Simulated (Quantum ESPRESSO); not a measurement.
# Bands by layer and vacuum level of the (100) face of LiPb (slab Li4Pb3), part 9 of 9

Aim: the bands that angle-resolved photoemission would see on the (100) face of LiPb (slab Li4Pb3), and the vacuum level.

Quantum ESPRESSO 7.5; DFT, PBEsol, plane waves, ultrasoft GBRV pseudopotentials, scalar-relativistic (the session's first sound run).

So far, work function, upper face (eV): step 5 (planar potential and vacuum level) 2.84; step 9 (with spin–orbit coupling: planar potential) 2.72; step 12 (with LDA: planar potential) 2.94.

## Step 13: With LDA

Level of this step: DFT, LDA, plane waves, ultrasoft GBRV pseudopotentials, scalar-relativistic (Quantum ESPRESSO).

The run is repeated with LDA on the same cell, to see how much the levels hang on the functional.

bands.in reads:

```
&control
  calculation = 'bands'
  prefix = 'pes'
  outdir = './tmp'
  pseudo_dir = './pp'
  verbosity = 'high'
/
&system
  ibrav = 0
  nat = 7
  ntyp = 2
  ecutwfc = 40.0
  ecutrho = 200.0
  occupations = 'smearing'
  nbnd = 37
  smearing = 'fd'
  degauss = 0.00367
/
&electrons
  conv_thr = 4.2e-08
  mixing_beta = 0.3
  electron_maxstep = 120
  mixing_mode = 'local-TF'
  diago_full_acc = .true.
/
ATOMIC_SPECIES
Li 6.9400 li_lda_v1.4.uspp.F.UPF
Pb 207.2000 pb_lda_v1.uspp.F.UPF
CELL_PARAMETERS angstrom
 3.541842850 0.000000000 0.000000000
 0.000000000 3.541842850 0.000000000
 0.000000000 0.000000000 23.625529810
ATOMIC_POSITIONS crystal
Li 0.500000000 0.500000000 0.711493410
Pb 1.000000000 1.000000000 0.647593950
Li 0.500000000 0.500000000 0.574957960
Pb 1.000000000 1.000000000 0.500000000
Li 0.500000000 0.500000000 0.425042040
Pb 1.000000000 1.000000000 0.352406050
Li 0.500000000 0.500000000 0.288506590
K_POINTS crystal
48
 0.50000000 0.50000000 0.00000000 1
 0.47500000 0.47500000 0.00000000 1
 0.45000000 0.45000000 0.00000000 1
 0.42500000 0.42500000 0.00000000 1
 0.40000000 0.40000000 0.00000000 1
 0.37500000 0.37500000 0.00000000 1
 ! [... 40 more points ...]
 0.50000000 0.42857143 0.00000000 1
 0.50000000 0.46428571 0.00000000 1
```

Command:

```bash
> OMP_NUM_THREADS=1 mpirun -n 4 pw.x -nk 4 -in bands.in > bands.out
```

Output:

```text
[banner, memory and clock lines left out]
Program PWSCF v.7.5 starts

          URL

     Atomic positions and unit cell read from directory:
     ./tmp/pes.save/

     Message from routine setup:
     using ibrav=0 with symmetry is DISCOURAGED, use correct ibrav instead

     G-vector sticks info

     bravais-lattice index     =            0
     lattice parameter (alat)  =       6.6931  a.u.
     unit-cell volume          =    2000.0310 (a.u.)^3
     number of atoms/cell      =            7
     number of atomic types    =            2
     number of electrons       =        54.00
     number of Kohn-Sham states=           37
     kinetic-energy cutoff     =      40.0000  Ry
     charge density cutoff     =     200.0000  Ry
     Exchange-correlation= SLA  PZ   NOGX NOGC
                           (   1   1   0   0   0   0   0)

     celldm(1)=   6.693113  celldm(2)=   0.000000  celldm(3)=   0.000000
     celldm(4)=   0.000000  celldm(5)=   0.000000  celldm(6)=   0.000000

     crystal axes: (cart. coord. in units of alat)
               a(1) = (   1.000000   0.000000   0.000000 )
               a(2) = (   0.000000   1.000000   0.000000 )
               a(3) = (   0.000000   0.000000   6.670406 )

     reciprocal axes: (cart. coord. in units 2 pi/alat)
               b(1) = (  1.000000  0.000000  0.000000 )
               b(2) = (  0.000000  1.000000  0.000000 )
               b(3) = (  0.000000  0.000000  0.149916 )

     PseudoPot. # 1 for Li read from file:
     ./pp/li_lda_v1.4.uspp.F.UPF
     Pseudo is Ultrasoft, Zval =  3.0
     Generated by new atomic code, or converted to UPF format
     Using radial grid of  751 points,  5 beta functions with:
                l(1) =   0
                l(2) =   0
                l(3) =   0
                l(4) =   1
                l(5) =   1
     Q(r) pseudized with 10 coefficients,  rinner =    1.150   1.150   1.150

     PseudoPot. # 2 for Pb read from file:
     ./pp/pb_lda_v1.uspp.F.UPF
     Pseudo is Ultrasoft + core correction, Zval = 14.0
     Generated by new atomic code, or converted to UPF format
     Using radial grid of  899 points,  6 beta functions with:
                l(1) =   0
                l(2) =   0
                l(3) =   1
                l(4) =   1
                l(5) =   2
                l(6) =   2
     Q(r) pseudized with  6 coefficients,  rinner =    1.000   1.000   1.000
                                                       1.000   1.000

     atomic species   valence    mass     pseudopotential
     Li                3.00     6.94000     Li( 1.00)
     Pb               14.00   207.20000     Pb( 1.00)

     16 Sym. Ops., with inversion, found

                                    s                        frac. trans.

      isym =  1     identity

 cryst.   s( 1) = (     1          0          0      )
                  (     0          1          0      )
                  (     0          0          1      )

 cart.    s( 1) = (  1.0000000  0.0000000  0.0000000 )
                  (  0.0000000  1.0000000  0.0000000 )
                  (  0.0000000  0.0000000  1.0000000 )

      isym =  2     180 deg rotation - cart. axis [0,0,1]

 cryst.   s( 2) = (    -1          0          0      )
                  (     0         -1          0      )
                  (     0          0          1      )

 cart.    s( 2) = ( -1.0000000  0.0000000  0.0000000 )
                  (  0.0000000 -1.0000000  0.0000000 )
                  (  0.0000000  0.0000000  1.0000000 )

      isym =  3     180 deg rotation - cart. axis [0,1,0]

 cryst.   s( 3) = (    -1          0          0      )
                  (     0          1          0      )
                  (     0          0         -1      )

 cart.    s( 3) = ( -1.0000000  0.0000000  0.0000000 )
                  (  0.0000000  1.0000000  0.0000000 )
                  (  0.0000000  0.0000000 -1.0000000 )

      isym =  4     180 deg rotation - cart. axis [1,0,0]

 cryst.   s( 4) = (     1          0          0      )
                  (     0         -1          0      )
                  (     0          0         -1      )

 cart.    s( 4) = (  1.0000000  0.0000000  0.0000000 )
                  (  0.0000000 -1.0000000  0.0000000 )
                  (  0.0000000  0.0000000 -1.0000000 )

      isym =  5     180 deg rotation - cart. axis [1,1,0]

 cryst.   s( 5) = (     0          1          0      )
[...]
cart.    s( 5) = (  0.0000000  1.0000000  0.0000000 )
[...]
isym =  6     180 deg rotation - cart. axis [1,-1,0]

 cryst.   s( 6) = (     0         -1          0      )
[...]
cart.    s( 6) = (  0.0000000 -1.0000000  0.0000000 )
[...]
isym =  7      90 deg rotation - cart. axis [0,0,-1]

 cryst.   s( 7) = (     0         -1          0      )
[...]
cart.    s( 7) = (  0.0000000  1.0000000  0.0000000 )
[...]
isym =  8      90 deg rotation - cart. axis [0,0,1]

 cryst.   s( 8) = (     0          1          0      )
[...]
cart.    s( 8) = (  0.0000000 -1.0000000  0.0000000 )
[...]
isym =  9     inversion

 cryst.   s( 9) = (    -1          0          0      )
[...]
cart.    s( 9) = ( -1.0000000  0.0000000  0.0000000 )
[...]
isym = 10     inv. 180 deg rotation - cart. axis [0,0,1]

 cryst.   s(10) = (     1          0          0      )
[...]
cart.    s(10) = (  1.0000000  0.0000000  0.0000000 )
[...]
isym = 11     inv. 180 deg rotation - cart. axis [0,1,0]

 cryst.   s(11) = (     1          0          0      )
[...]
cart.    s(11) = (  1.0000000  0.0000000  0.0000000 )
[...]
isym = 12     inv. 180 deg rotation - cart. axis [1,0,0]

 cryst.   s(12) = (    -1          0          0      )
[...]
cart.    s(12) = ( -1.0000000  0.0000000  0.0000000 )
[...]
isym = 13     inv. 180 deg rotation - cart. axis [1,1,0]

 cryst.   s(13) = (     0         -1          0      )
[...]
cart.    s(13) = (  0.0000000 -1.0000000  0.0000000 )
[...]
isym = 14     inv. 180 deg rotation - cart. axis [1,-1,0]

 cryst.   s(14) = (     0          1          0      )
[...]
cart.    s(14) = (  0.0000000  1.0000000  0.0000000 )
[...]
isym = 15     inv.  90 deg rotation - cart. axis [0,0,-1]

 cryst.   s(15) = (     0          1          0      )
                  (    -1          0          0      )
                  (     0          0         -1      )

[...]
k(   41) = (   0.5000000   0.2142857   0.0000000), wk =   0.0416667
        k(   42) = (   0.5000000   0.2500000   0.0000000), wk =   0.0416667
        k(   43) = (   0.5000000   0.2857143   0.0000000), wk =   0.0416667
        k(   44) = (   0.5000000   0.3214286   0.0000000), wk =   0.0416667
        k(   45) = (   0.5000000   0.3571429   0.0000000), wk =   0.0416667
        k(   46) = (   0.5000000   0.3928571   0.0000000), wk =   0.0416667
        k(   47) = (   0.5000000   0.4285714   0.0000000), wk =   0.0416667
        k(   48) = (   0.5000000   0.4642857   0.0000000), wk =   0.0416667

     Dense  grid:    95453 G-vectors     FFT dimensions: (  32,  32, 216)

     Smooth grid:    68419 G-vectors     FFT dimensions: (  27,  27, 180)

     Dynamical RAM for                 wfc:       4.82 MB

     Dynamical RAM for     wfc (w. buffer):       4.82 MB

     Dynamical RAM for           str. fact:       2.91 MB

     Dynamical RAM for           local pot:       0.00 MB

     Dynamical RAM for          nlocal pot:      11.73 MB

     Dynamical RAM for                qrad:       2.27 MB

     Dynamical RAM for          rho,v,vnew:       9.43 MB

     Dynamical RAM for           G-vectors:       5.98 MB

     Dynamical RAM for          h,s,v(r/c):       0.25 MB

     Dynamical RAM for          <psi|beta>:       0.05 MB

     Dynamical RAM for                 psi:       9.65 MB

     Dynamical RAM for                hpsi:       9.65 MB

     Dynamical RAM for                spsi:       9.65 MB

     Dynamical RAM for      wfcinit/wfcrot:       9.68 MB

     Dynamical RAM for           addusdens:      70.28 MB

     Check: negative core charge=   -0.000007

     The potential is recalculated from file :
     ./tmp/pes.save/charge-density

     negative rho (up, down):  4.925E-02 0.000E+00
     Starting wfcs are   47 randomized atomic wfcs

     Band Structure Calculation
     Davidson diagonalization with overlap

     Computing kpt #:     1  of    12 on this pool

     Computing kpt #:     2  of    12 on this pool

     Computing kpt #:     3  of    12 on this pool
     c_bands:  1 eigenvalues not converged

     Computing kpt #:     4  of    12 on this pool
     c_bands:  4 eigenvalues not converged

     Computing kpt #:     5  of    12 on this pool
     c_bands:  2 eigenvalues not converged

     Computing kpt #:     6  of    12 on this pool
     c_bands:  2 eigenvalues not converged

     Computing kpt #:     7  of    12 on this pool
     c_bands:  4 eigenvalues not converged

     Computing kpt #:     8  of    12 on this pool
     c_bands:  1 eigenvalues not converged

     Computing kpt #:     9  of    12 on this pool
     c_bands:  5 eigenvalues not converged

     Computing kpt #:    10  of    12 on this pool
     c_bands:  4 eigenvalues not converged

     Computing kpt #:    11  of    12 on this pool
     c_bands:  3 eigenvalues not converged

     Computing kpt #:    12  of    12 on this pool
     c_bands:  4 eigenvalues not converged

     ethr =  7.78E-11,  avg # of iterations =118.2

     End of band structure calculation

          k = 0.5000 0.5000 0.0000 (  8580 PWs)   bands (ev):

   -43.8880 -43.8880 -43.2667 -43.2660 -14.3788 -14.3462 -14.3462 -14.3232
   -14.3230 -14.2738 -14.2315 -14.2315 -14.2164 -14.2164 -14.0946 -14.0812
   -14.0357 -14.0061 -14.0060  -4.9164  -4.3896  -3.7733  -0.2856  -0.2856
     0.2376   0.2376   1.1604   1.1604   2.3737   4.1748   4.6723   4.7132
     4.8355   5.0598   5.0598   6.0882   6.0882

          k = 0.4750 0.4750 0.0000 (  8606 PWs)   bands (ev):

   -43.8880 -43.8880 -43.2667 -43.2661 -14.3776 -14.3457 -14.3457 -14.3220
   -14.3218 -14.2745 -14.2310 -14.2310 -14.2160 -14.2159 -14.0954 -14.0836
   -14.0365 -14.0085 -14.0085  -4.9528  -4.4263  -3.8074  -0.2671  -0.2520
     0.2561   0.2668   1.1731   1.1793   2.3120   4.0930   4.7117   4.7527
     4.8854   5.0726   5.1183   6.1022   6.1581

          k = 0.4500 0.4500 0.0000 (  8582 PWs)   bands (ev):

   -43.8881 -43.8881 -43.2667 -43.2661 -14.3740 -14.3442 -14.3441 -14.3183
   -14.3181 -14.2765 -14.2295 -14.2295 -14.2146 -14.2146 -14.0976 -14.0909
   -14.0390 -14.0159 -14.0158  -5.0574  -4.5319  -3.9064  -0.2120  -0.1556
     0.3116   0.3510   1.2117   1.2357   2.1449   3.8733   4.8295   4.8614
     5.0495   5.1110   5.2634   6.1442   6.3021

          k = 0.4250 0.4250 0.0000 (  8560 PWs)   bands (ev):

   -43.8881 -43.8881 -43.2668 -43.2662 -14.3681 -14.3417 -14.3416 -14.3122
   -14.3120 -14.2799 -14.2271 -14.2270 -14.2125 -14.2123 -14.1026 -14.1014
   -14.0431 -14.0279 -14.0278  -5.2189  -4.6951  -4.0613  -0.1204  -0.0069
     0.4036   0.4813   1.2770   1.3294   1.9095   3.5763   4.9816   5.0213
     5.1749   5.3258   5.4250   6.1825   6.2142

          k = 0.4000 0.4000 0.0000 (  8550 PWs)   bands (ev):

[...]
5.2734   5.6313   5.6824   6.2538   6.3121

          k = 0.3750 0.3750 0.0000 (  8538 PWs)   bands (ev):

[...]
5.5298   5.9648   6.0094   6.4362   6.4379

          k = 0.3500 0.3500 0.0000 (  8538 PWs)   bands (ev):

[...]
5.5814   6.2575   6.3168   6.5864   6.5915

          k = 0.3250 0.3250 0.0000 (  8536 PWs)   bands (ev):

[...]
5.6882   6.2846   6.6484   6.7729   6.9871

          k = 0.3000 0.3000 0.0000 (  8540 PWs)   bands (ev):

[...]
5.8812   6.0658   6.9802   6.9818   7.3525

          k = 0.2750 0.2750 0.0000 (  8528 PWs)   bands (ev):

[...]
5.8129   6.1004   6.8011   7.2179   7.5880

          k = 0.2500 0.2500 0.0000 (  8510 PWs)   bands (ev):

[...]
5.5582   6.3457   6.5241   7.4772   7.4808

          k = 0.2250 0.2250 0.0000 (  8539 PWs)   bands (ev):

[...]
5.3148   6.2592   6.6172   7.2739   7.7699

          k = 0.2000 0.2000 0.0000 (  8549 PWs)   bands (ev):

[...]
5.0892   6.0175   6.9147   7.0597   7.9569

          k = 0.1750 0.1750 0.0000 (  8551 PWs)   bands (ev):

[...]
4.8856   5.8022   6.8579   7.2381   7.7858

          k = 0.1500 0.1500 0.0000 (  8547 PWs)   bands (ev):

[...]
4.7070   5.6146   6.6771   7.5867   7.6263

          k = 0.1250 0.1250 0.0000 (  8557 PWs)   bands (ev):

[...]
4.8370   5.4553   6.5210   7.4861   7.9596

[...]
k = 0.5000 0.2143 0.0000 (  8530 PWs)   bands (ev):

[...]
4.9299   5.8740   6.7585   6.8138   7.2464

          k = 0.5000 0.2500 0.0000 (  8530 PWs)   bands (ev):

[...]
5.0256   5.8580   6.3617   6.9576   6.9617

          k = 0.5000 0.2857 0.0000 (  8542 PWs)   bands (ev):

[...]
5.1166   5.7508   5.9766   6.7804   6.8004

          k = 0.5000 0.3214 0.0000 (  8554 PWs)   bands (ev):

[...]
5.3078   5.5457   5.6284   6.4503   6.7964

          k = 0.5000 0.3571 0.0000 (  8578 PWs)   bands (ev):

[...]
5.3023   5.3452   5.4969   6.1945   6.4291

          k = 0.5000 0.3929 0.0000 (  8582 PWs)   bands (ev):

[...]
5.0848   5.1647   5.5375   6.0704   6.2250

          k = 0.5000 0.4286 0.0000 (  8578 PWs)   bands (ev):

   -43.8881 -43.8881 -43.2667 -43.2661 -14.3739 -14.3466 -14.3416 -14.3182
   -14.3180 -14.2767 -14.2318 -14.2270 -14.2168 -14.2123 -14.0980 -14.0910
   -14.0398 -14.0157 -14.0150  -5.0563  -4.5306  -3.9049  -0.3661   0.0014
     0.1407   0.5246   1.0146   1.4350   2.1445   3.8947   4.8281   4.8680
     5.0066   5.0366   5.3417   6.0545   6.3341

          k = 0.5000 0.4643 0.0000 (  8608 PWs)   bands (ev):

   -43.8880 -43.8880 -43.2667 -43.2661 -14.3776 -14.3463 -14.3450 -14.3220
   -14.3217 -14.2745 -14.2316 -14.2303 -14.2165 -14.2154 -14.0954 -14.0837
   -14.0366 -14.0086 -14.0085  -4.9532  -4.4267  -3.8078  -0.3063  -0.2119
     0.2125   0.3113   1.1221   1.2310   2.3111   4.0942   4.7122   4.7537
     4.8822   5.0532   5.1391   6.0761   6.1891

     XML data file, pseudopotentials, collected wavefunctions

                                        0.00s GPU  (    1491 calls)
```

Elapsed: 2.1 min, on 4 MPI ranks of Intel Xeon Platinum 8488C (Sapphire Rapids), shared host; 8.5 min of CPU time.

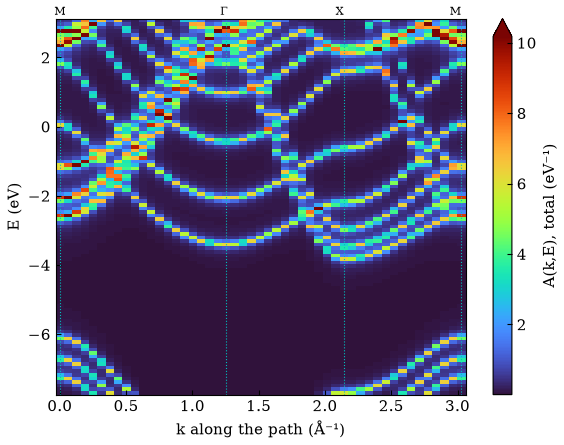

A(k,E), total over k along the path and E. Zero: Fermi level.

Peaks of A(k,E) at the labelled points: for each region the eleven nearest the zero at most, each over 6 % of that point's highest, and the highest may be left out; weight and spread sum the levels within three half widths or 0.3 eV, so near peaks share levels. Peaks of the spectral function, the first 40 of 81 rows:

```csv
point,weight on,E (eV),A (1/eV),weight near the peak,rms spread of levels (eV)
M,total,-7.24,6.438,1,0
M,total,-6.72,6.386,1,0
M,total,-6.1,6.416,1,0
M,total,-2.62,12.39,2,0
M,total,-2.08,12.65,2,0
M,total,-1.16,12.72,2,0
M,total,0.04,6.214,1,0
M,total,1.86,6.359,1,0
M,total,2.38,11.82,3,0.069
M,total,2.5,8.379,5,0.165
M,total,2.74,13.2,3,0.106
M,top,-7.24,1.22,0.187,0
M,top,-6.72,2.759,0.436,0
M,top,-6.1,1.702,0.264,0
M,top,-2.62,2.639,0.422,0
M,top,-2.08,5.204,0.827,0
M,top,-1.16,3.027,0.475,0
M,top,0.04,1.114,0.178,0
M,top,1.86,2.114,0.334,0
M,top,2.38,4.096,0.843,0.054
M,top,2.74,3.229,0.623,0.092
M,middle,-7.24,3.847,0.603,0
M,middle,-6.72,0.608,0.088,0
M,middle,-6.1,2.905,0.455,0
M,middle,-2.62,6.726,1.094,0
M,middle,-2.08,1.729,0.263,0
M,middle,-1.16,6.562,1.034,0
M,middle,0.04,3.798,0.613,0
M,middle,1.86,1.707,0.264,0
M,middle,2.36,3.373,1.204,0.076
M,middle,2.52,5.03,2.169,0.153
M,middle,2.74,6.363,1.683,0.111
Γ,total,-3.4,6.354,1,0
Γ,total,-2.06,6.276,1,0
Γ,total,-0.44,6.264,1,0
Γ,total,0.96,6.401,1,0
Γ,total,1.86,6.429,1,0
Γ,total,2.36,12.56,2,0
Γ,total,2.78,8.545,3,0.056
Γ,total,2.88,13.82,3,0.056
```

Levels are drawn here with a half width of 0.05 eV, so heights of A(k,E) don't compare between steps with other widths.

## Step 14: What came out

```yaml
work_function: 2.84 eV
states_held_at_the_top: 2.29 eV at X (47 % on each face)
```

**Reading.** The Fermi level of the (100) face of LiPb (slab Li4Pb3) lies 2.84 eV below the vacuum. 1 level of weight over 0.3 between −3.0 and 3.0 eV at the labelled points keeps to the outer layers (over 36 % in the top region, under 6 % in the middle), as surface states do (in so thin a slab a quantum-well level with a node in the middle can look the same); it lies at 2.29 eV (X), an empty state that only inverse or two-photon photoemission would see. At 21.2 eV the valence spectrum has its highest listed peaks within 10.8 eV at 0.4 eV (Pb 6p), 0.8 eV (Pb 6p), 2.1 eV (Pb 6p), 2.6 eV (Pb 6p) and 2.9 eV (Pb 6p). At 1486.7 eV the valence spectrum has its highest listed peaks within 13 eV at 0.8 eV (Pb 6p), 2.1 eV (Pb 6p), 7.6 eV (Pb 6s), 8.2 eV (Pb 6s) and 8.6 eV (Pb 6s), and the deeper Pb 5d line at 16.6 eV is higher still (without the spin–orbit splitting that a measurement shows). The shell named is the one with most of the intensity, cross sections included, not always the one with most states there. Semilocal functionals put filled localised shells such as Pb 5d too near the top of the filled states. Small or evenly spaced maxima in the DOS and spectra can be ripples of the k-mesh or the slab's few quantum-well levels. The slab's own atoms span 10.0 Å, so bulk bands appear as a few quantum-well levels, and states of the two faces can mix.

[Logs are printed without paths, hosts, clocks, repeated set-up lines and the standing remarks that a program may print on its own settings, such as how far it seeks lower states.]

[Hosts, paths, dates, database ids (printed as entryN), source tags and the programs' standing remarks are cut or masked in the printed files.]

[Maps of the electrostatic potential energy from the unnamed code leave out the sawtooth potential of an applied field or a dipole correction, so their vacuum need not be flat; work functions include it.]
